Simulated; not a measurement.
**Two runs on Cr2O3**

System: Cr2O3 (10 atoms in the cell).
Method of the first run: DFT PBE+U, scalar-relativistic, plane waves, PAW, Ueff = 3.7 eV on Cr d, spin-polarised.

The structure derives from an entry of the Crystallography Open Database. Text and figures count atoms from 1; the logs count them from 0 in places.

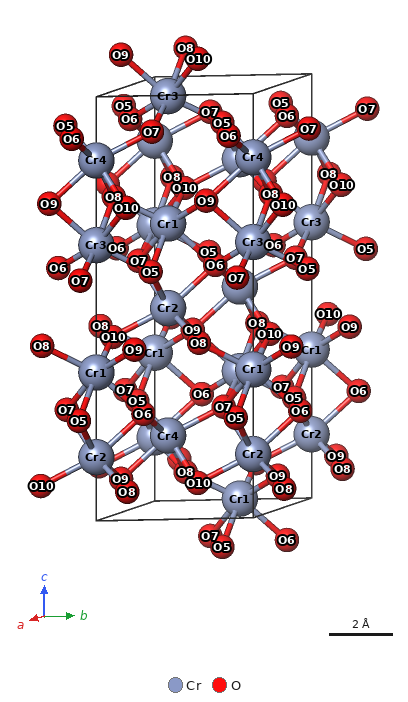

**Figure 1.** The structure as given in the input (ball-and-stick view of the cell 3 times as large as that of the calculation, set on its symmetry axes, seen slightly off an axis; bonded neighbours outside the cell are drawn too; atoms are numbered from 1 in the order of the input).

### Input file, the first run
```yaml
crystal:
  lattice:
    - [2.5351594774, 1.4636750067, 4.5613048301]
    - [-2.5351594774, 1.4636750067, 4.5613048301]
    - [0.0, -2.9273500134, 4.5613048301]
  atoms:
    - { symbol: Cr, position: [0.3497820318, 0.3497820318, 0.3497820318], spin: 2.72 }
    - { symbol: Cr, position: [0.1502179682, 0.1502179682, 0.1502179682], spin: -2.72 }
    - { symbol: Cr, position: [0.6502179682, 0.6502179682, 0.6502179682], spin: -2.72 }
    - { symbol: Cr, position: [0.8497820318, 0.8497820318, 0.8497820318], spin: 2.72 }
    - { symbol: O, position: [0.5500737889, 0.9499262111, 0.25] }
    - { symbol: O, position: [0.25, 0.5500737889, 0.9499262111] }
    - { symbol: O, position: [0.9499262111, 0.25, 0.5500737889] }
    - { symbol: O, position: [0.4499262111, 0.0500737889, 0.75] }
    - { symbol: O, position: [0.75, 0.4499262111, 0.0500737889] }
    - { symbol: O, position: [0.0500737889, 0.75, 0.4499262111] }
basis:
  ecutwfc: 420
  ecutrho_ratio: 4
kpoints:
  mp_grid: { grid: [4, 4, 4] }
hamiltonian:
  xc: pbe
  hubbard: { sites: [{ species: Cr, l: d, u_eff: 3.7 }] }
scf:
  occupations: { method: gaussian, width: 0.05 }
  lower_state_search: "off"
output:
  forces: true
  stress: true
  eigenvalues: true
  populations: true
magnetization:
  spin_polarized: true
relax:
  f_tol: 0.01
  max_steps: 30
  cell: { stress_tol: 0.05 }
checkpoint:
  read: start.run
  write: ck
  compress: false
  write_wavefunctions: false
  write_every: 100000
```

Launched with:
```bash
dft run input.yaml --threads 8 --pin off --max-ram 22528MiB --backend cpu --events-out ev --progress --plain --runs-dir out
```

Hardware: 8 threads of Intel Xeon (Granite Rapids), 64 GiB of memory available, shared host.

### Output, shortened to warnings, some set-up lines, iterations and results (the first run)
```
Warning: checkpoint.read: spin seed differs: saved 827bd223a8b6…, current 4aeec2818c99…; the loaded state replaces the seed-built initial guess (but the starting_ns of a DFT+U solve that opens without the state's occupation matrices), so the run may converge into the producing seed's basin, or, where the symmetry group that follows from this deck's starting moments and starting_ns does not hold …
Basis set: ecut = 420 eV, 1971 PW (Γ), exchange–correlation on 80×80×80 points (8 copies of the dense FFT grid, shifted against one another)
Symmetry: 6 space group operations
k-points: 13 of 64 (time reversal used)
Initial density: read from a saved state, or passed on in memory by an earlier SCF of this step, an earlier step, the calling program or the single point that the run made first
[...]
SCF iter   1: F=—  HF=-16911.958351 eV  |F-HF|=—  |Δ(HF+E_count)|=         —  Δρ=5.68e-6 (↑5.68e-6 ↓5.67e-6)  dr2=5.65e-8  dr2_m=6.43e-9  M=0.000 μB ∫|m|=12.537 μB  β_m=0.30  …
SCF iter   2: F=-16911.958350 eV  HF=-16911.958350 eV  |F-HF|=8.95e-9  |Δ(HF+E_count)|=   1.85e-7  Δρ=3.32e-6 (↑3.32e-6 ↓3.32e-6)  dr2=1.44e-8  dr2_m=3.44e-9  M=0.000 μB …
SCF 1 converged in 2 iterations: F = -16911.958350 eV  dr2 = 1.44e-8
relax step   1: F+E_penalty+E_count = -16911.95835043 eV  Δ(F+E_penalty+E_count) = +0.000e0 eV  max|allowed force component| = 2.559e-1 eV/Å  Δτ_max = 0.0000 Å  P = -1.177 …
SCF iter   1: F=—  HF=-16911.966254 eV  |F-HF|=—  |Δ(HF+E_count)|=         —  Δρ=3.26e-3 (↑3.26e-3 ↓3.26e-3)  dr2=2.46e-3  dr2_m=6.08e-3  M=0.000 μB ∫|m|=12.511 μB  β_m=0.30  …
[... 37 lines ...]
SCF iter   2: F=—  HF=-16911.978120 eV  |F-HF|=—  |Δ(HF+E_count)|=   3.38e-6  Δρ=1.40e-6 (↑1.40e-6 ↓1.40e-6)  dr2=1.15e-9  dr2_m=5.08e-10  M=0.000 μB ∫|m|=12.489 μB  β_m=0.45 …
SCF iter   3: F=—  HF=-16911.978120 eV  |F-HF|=—  |Δ(HF+E_count)|=   3.76e-9  Δρ=7.12e-7 (↑7.12e-7 ↓7.10e-7)  dr2=3.75e-10  dr2_m=1.68e-10  M=0.000 μB ∫|m|=12.489 μB  …
SCF iter   4: F=-16911.978120 eV  HF=-16911.978120 eV  |F-HF|=4.00e-11  |Δ(HF+E_count)|=   1.20e-9  Δρ=1.97e-7 (↑1.87e-7 ↓1.97e-7)  dr2=5.74e-11  dr2_m=5.61e-12  M=0.000 μB …
SCF 7 converged in 4 iterations: F = -16911.978120 eV  dr2 = 5.74e-11
relax step   7: F+E_penalty+E_count = -16911.97812013 eV  Δ(F+E_penalty+E_count) = +5.283e-5 eV  max|allowed force component| = 2.059e-4 eV/Å  Δτ_max = 0.0000 Å  P = +0.002 …
basis re-selected at this cell: Δ(F+E_penalty+E_count) = +5.283e-5 eV, ΔP = -0.001 GPa vs the last step (what re-selecting the basis moved, of the pressure what is left beyond the Pulay correction that the steps carried, after the strain that the cell walked since its last selection, with what the …
SCF converged after 4 iterations
Magnetization: 0.0000 μB (46.0000 up, 46.0000 down)
Absolute magnetization: 12.5158 μB (∫|ρ↑−ρ↓|, with the PAW one-centre terms)
Spin contamination: 6.0166 ħ² per cell (⟨S²⟩ above its minimum at these occupations)
Per-site moments (μB) at R_I (Å): [(2.4631106766225055, 0.8240240299995103), (-2.463110616679825, 0.824024026517509), (-2.4631106166798276, 0.8240240265175093), (2.4631106766225, 0.8240240299995096), (-6.2537846698935905e-9, 0.8240240265175096), (-6.2537849763433345e-9, 0.8240240265175093), …
Free energy (F): -16911.978120 eV
Harris-Foulkes:  -16911.978120 eV  (|F-HF|=4.00e-11)
Internal energy: -16911.978120 eV  (E = F + TS)
E sigma→0 (E₀):  -16911.978120 eV
Fermi energy:    11.811413 eV
--- Per-component energies (eV) ---
  E_band       = -948.570616
  E_kinetic    = 2406.828255
  E_local      = -8057.939096  (includes V_loc(G=0)·N_el)
  E_nonlocal   = 607.829031
  E_hartree    = 3273.240578
  E_xc         = -995.831997
  E_vxc        = -1269.925323  (∫ρ·V_xc dr)
  E_hubbard    = 7.866408  (on-site DFT+U / exact-exchange correction)
  E_vhub       = -16.102543  (the Hubbard potential's part of the band-sum identity)
  E_paw        = -5728.923045  (= ΣΔE_a)
  E_vpaw       = -1165.758293  (= ΣTr[D̂ρ^β])
  E_aug_tail   = 0.015913  (compensation charges beyond the density's cutoff)
  E_ewald      = -8425.064168
  E_smearing   = -0.000000  (= −TS)
  E_closure    = 0.000000  (closes the sum)
  Σ components = -16911.978120   (vs F -16911.978120, Δ=0.00e0)
--- Forces (eV/Å), atoms counted from 1 ---
  atom   1  Cr     0.00000000     0.00000000    -0.00020572
  atom   2  Cr     0.00000000    -0.00000000     0.00020590
  atom   3  Cr    -0.00000000    -0.00000000     0.00020590
  atom   4  Cr    -0.00000000     0.00000000    -0.00020572
  atom   5  O      0.00013697     0.00000012    -0.00000005
[...]
```

For the second run the input was changed thus:
```diff
-    - { symbol: Cr, position: [0.3497820318, 0.3497820318, 0.3497820318], spin: 2.72 }
-    - { symbol: Cr, position: [0.1502179682, 0.1502179682, 0.1502179682], spin: -2.72 }
-    - { symbol: Cr, position: [0.6502179682, 0.6502179682, 0.6502179682], spin: -2.72 }
-    - { symbol: Cr, position: [0.8497820318, 0.8497820318, 0.8497820318], spin: 2.72 }
+    - { symbol: Cr, position: [0.3497820318, 0.3497820318, 0.3497820318], spin: 2.79 }
+    - { symbol: Cr, position: [0.1502179682, 0.1502179682, 0.1502179682], spin: 2.79 }
+    - { symbol: Cr, position: [0.6502179682, 0.6502179682, 0.6502179682], spin: 2.79 }
+    - { symbol: Cr, position: [0.8497820318, 0.8497820318, 0.8497820318], spin: 2.79 }
-  max_steps: 30
-  cell: { stress_tol: 0.05 }
+  max_steps: 40
+  cell: { stress_tol: 0.1, fix: [volume] }
```

What does this change do to the results?

With the same functional and potentials, the second run lies 5.4 meV per atom higher. The gap on the mesh goes from 2.99 to 2.44 eV. The net moment of the cell goes from 0.00 to 12.00 μB. The volume per atom goes from 10.09 to 10.16 Å³. On the same kind of shared host the second run took about 0.25 times as long.

### Output, shortened to warnings, some set-up lines, iterations and results (the second run)
```
Warning: checkpoint.read: spin seed differs: saved 5107933a8faf…, current b6069d5bc482…; the loaded state replaces the seed-built initial guess (but the starting_ns of a DFT+U solve that opens without the state's occupation matrices), so the run may converge into the producing seed's basin, or, where the symmetry group that follows from this deck's starting moments and starting_ns does not hold …
Basis set: ecut = 420 eV, 1971 PW (Γ), exchange–correlation on 80×80×80 points (8 copies of the dense FFT grid, shifted against one another)
Symmetry: 12 space group operations
k-points: 13 of 64
Initial density: read from a saved state, or passed on in memory by an earlier SCF of this step, an earlier step, the calling program or the single point that the run made first
[...]
SCF iter   1: F=—  HF=-16911.924078 eV  |F-HF|=—  |Δ(HF+E_count)|=         —  Δρ=3.33e-6 (↑3.33e-6 ↓2.87e-6)  dr2=4.70e-9  dr2_m=1.11e-9  M=12.000 μB ∫|m|=12.958 μB  β_m=0.30 …
SCF iter   2: F=-16911.924078 eV  HF=-16911.924078 eV  |F-HF|=1.92e-8  |Δ(HF+E_count)|=   1.68e-7  Δρ=2.34e-6 (↑2.34e-6 ↓2.03e-6)  dr2=2.27e-9  dr2_m=4.20e-10  M=12.000 μB …
SCF 1 converged in 2 iterations: F = -16911.924078 eV  dr2 = 2.27e-9
relax step   1: F+E_penalty+E_count = -16911.92407796 eV  Δ(F+E_penalty+E_count) = +0.000e0 eV  max|allowed force component| = 7.672e-3 eV/Å  Δτ_max = 0.0000 Å  P = -0.008 …
SCF iter   1: F=—  HF=-16911.924074 eV  |F-HF|=—  |Δ(HF+E_count)|=         —  Δρ=2.35e-6 (↑2.35e-6 ↓2.10e-6)  dr2=2.10e-9  dr2_m=6.14e-10  M=12.000 μB ∫|m|=12.958 μB  …
SCF iter   2: F=—  HF=-16911.924078 eV  |F-HF|=—  |Δ(HF+E_count)|=   3.53e-6  Δρ=1.73e-6 (↑1.73e-6 ↓1.47e-6)  dr2=1.36e-9  dr2_m=2.33e-10  M=12.000 μB ∫|m|=12.958 μB  …
SCF iter   3: F=-16911.924078 eV  HF=-16911.924078 eV  |F-HF|=1.88e-9  |Δ(HF+E_count)|=   8.64e-9  Δρ=7.30e-7 (↑7.30e-7 ↓7.24e-7)  dr2=1.99e-10  dr2_m=9.87e-11  M=12.000 μB …
SCF 2 converged in 3 iterations: F = -16911.924078 eV  dr2 = 1.99e-10
relax step   2: F+E_penalty+E_count = -16911.92407796 eV  Δ(F+E_penalty+E_count) = -1.881e-9 eV  max|allowed force component| = 7.673e-3 eV/Å  Δτ_max = 0.0000 Å  P = -0.008 …
basis re-selected at this cell: Δ(F+E_penalty+E_count) = -1.881e-9 eV, ΔP = +0.000 GPa vs the last step (what re-selecting the basis moved, of the pressure what is left beyond the Pulay correction that the steps carried, after the strain that the cell walked since its last selection, with what the …
SCF converged after 3 iterations
Magnetization: 12.0000 μB (52.0000 up, 40.0000 down)
Absolute magnetization: 12.9578 μB (∫|ρ↑−ρ↓|, with the PAW one-centre terms)
Spin contamination: 0.1555 ħ² per cell (⟨S²⟩ above its minimum at these occupations)
Per-site moments (μB) at R_I (Å): [(2.5358657763201107, 0.8257815379094634), (2.5358657763201067, 0.8257815379094634), (2.5358657763201102, 0.8257815379094631), (2.5358657763201067, 0.8257815379094636), (-0.06980014743781149, 0.8257815379094636), (-0.06980014743781128, 0.8257815379094636), …
Free energy (F): -16911.924078 eV
Harris-Foulkes:  -16911.924078 eV  (|F-HF|=1.88e-9)
Internal energy: -16911.924078 eV  (E = F + TS)
E sigma→0 (E₀):  -16911.924078 eV
Fermi energy:    11.805214 eV
--- Per-component energies (eV) ---
  E_band       = -952.636951
  E_kinetic    = 2406.214231
  E_local      = -8070.117459  (includes V_loc(G=0)·N_el)
  E_nonlocal   = 608.917145
  E_hartree    = 3277.494842
  E_xc         = -995.462397
  E_vxc        = -1269.445997  (∫ρ·V_xc dr)
  E_hubbard    = 7.671677  (on-site DFT+U / exact-exchange correction)
  E_vhub       = -16.441943  (the Hubbard potential's part of the band-sum identity)
  E_paw        = -5729.576102  (= ΣΔE_a)
  E_vpaw       = -1166.768319  (= ΣTr[D̂ρ^β])
  E_aug_tail   = 0.015753  (compensation charges beyond the density's cutoff)
  E_ewald      = -8417.081767
  E_smearing   = -0.000000  (= −TS)
  E_closure    = -0.000000  (closes the sum)
  Σ components = -16911.924078   (vs F -16911.924078, Δ=0.00e0)
--- Forces (eV/Å), atoms counted from 1 ---
  atom   1  Cr    -0.00000000     0.00000000     0.00767275
  atom   2  Cr     0.00000000    -0.00000000    -0.00767275
  atom   3  Cr     0.00000000    -0.00000000    -0.00767275
  atom   4  Cr     0.00000000     0.00000000     0.00767275
  atom   5  O      0.00499680    -0.00000000     0.00000000
[...]
```

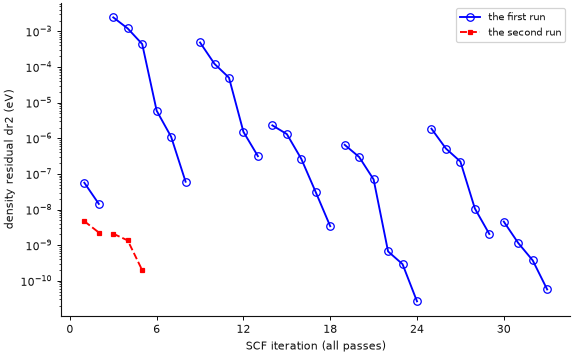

**Figure 2.** Convergence of the two runs: density residual dr2 against the SCF iteration. A break in a curve parts two SCF passes. The first run takes 33 iterations in all, and the second run takes 5.

### The two runs side by side

```tsv
quantity	the first run	the second run
outcome	converged	converged
free energy per atom (eV)	−1691.1978	−1691.1924
gap on the mesh (eV)	2.99	2.44
net moment of the cell (μB)	0.00	12.00
absolute moment of the cell (μB)	12.52	12.96
pressure (GPa)	0.00	−0.01
volume per atom (Å³)	10.09	10.16
largest force (eV/Å)	0.000	0.008
irreducible k-points	13	13
wall time (shared host)	12 s	3.1 s
```
